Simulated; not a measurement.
# SnSeS: absorption of a single sheet

A sheet of SnSeS, a = 3.785 Å in the plane. Its cell was built from a single layer of TiSeS, with all Ti replaced by Sn. The run used PBE, from independent transitions between the bands, on a mesh of 12 × 12 × 1 k-points, with Gaussian lines of 0.25 eV full width. The curve is for a free sheet in a vacuum, with light falling on it at a right angle.

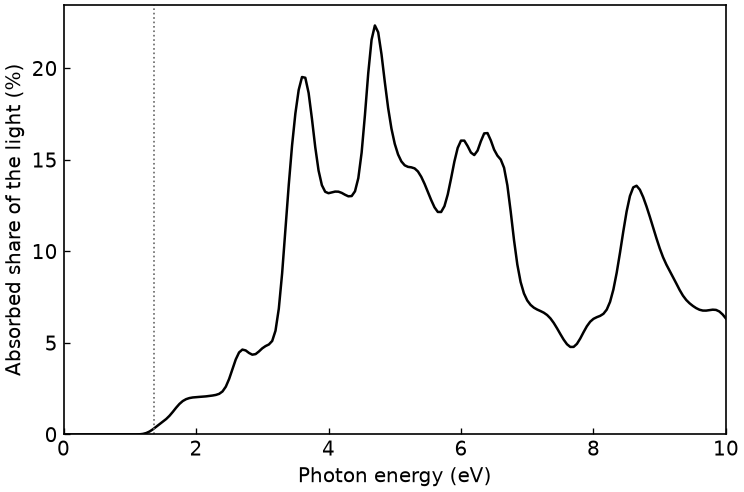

The dotted line marks the smallest vertical gap on the mesh, 1.37 eV. In the range drawn absorption is strongest at 4.7 eV, where the sheet takes up 22.3 % of the light. The first maximum lies at 2.7 eV with 4.6 %. At 2 eV it absorbs 2.0 %.

Weak waves in the curves can still stem from the k-mesh. The attraction between electron and hole, which binds excitons especially strongly in sheets, is left out. Local fields are left out too. The smallest gap of all, 1.06 eV on the mesh, is indirect; the weak absorption that sets in there needs phonons and is missing here. PBE as a rule gives too small a gap, which the missing attraction, strong in sheets, offsets in part. Spin–orbit coupling, sizeable for Sn, isn't included. Whether the sheet is stable in this form isn't tested.

Values given without a source come from calculations.

The run (SCF and optical response, PBE, SnSeS, 3 atoms, k-mesh 7×7×1, cutoff 420 eV, dense mesh 12×12×1) took 49 s on 4 threads of Arm Neoverse V2, shared host.
